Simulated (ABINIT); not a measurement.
# Electron bands of AlGaN₂

AlGaN₂ in the trigonal space group P3m1; a = 3.145 Å and c = 5.097 Å. The bands below were calculated in ABINIT with the LDA functional (a plane-wave cutoff of 980 eV). Dots are the computed points. Zero is the top of the valence band.

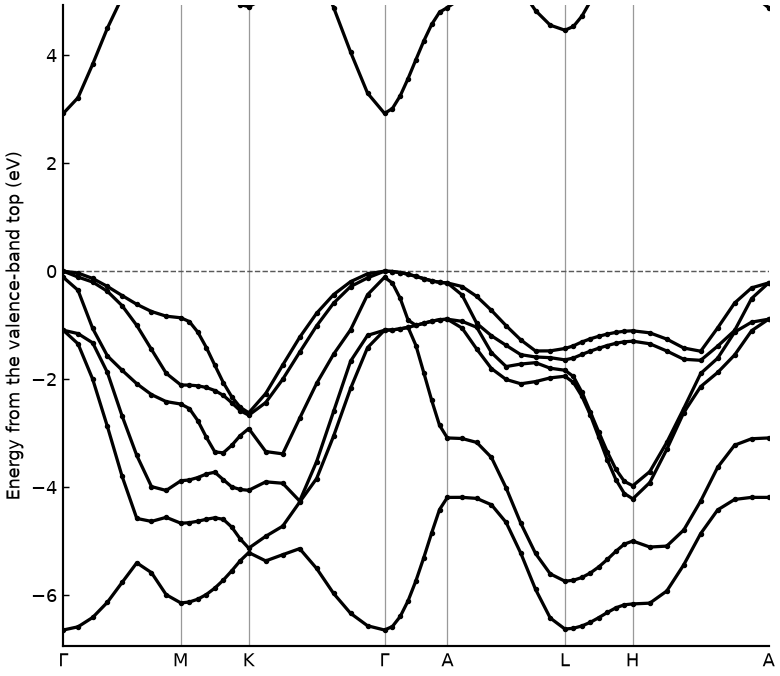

Both band edges lie at Γ on this path. The smallest gap on the path, 2.92 eV, is a vertical one to within 0.01 eV. The uppermost set of filled bands, six in number, spans 6.6 eV on these lines. Gaps from LDA tend to fall short of measured ones, often by a third or more. The structure is taken as given: this run doesn't tell whether it is the form that the compound takes at room conditions.

| point | highest filled (eV) | lowest empty (eV) | difference (eV) |
| --- | --- | --- | --- |
| Γ | 0.00 | 2.92 | 2.92 |
| M | −0.86 | 5.13 | 6.00 |
| K | −2.62 | 4.90 | 7.52 |
| A | −0.22 | 4.88 | 5.10 |
| L | −1.43 | 4.46 | 5.89 |
| H | −1.11 | 6.48 | 7.58 |

Some of these levels lie outside the frame of the plot.

Wall times in the study that this comes from, which may hold more runs than are used here (ABINIT, LDA, AlGaN2, 4 atoms, cutoff 36 Ha), all on 4 MPI ranks of Arm Neoverse V2, shared host:

| run | k-mesh | wall time |
| --- | --- | --- |
| SCF | 6×6×4 | 15 s |
| bands | – | 20 s |

Each time is that of one step. Some steps read the files of earlier runs, which need not all be listed here.
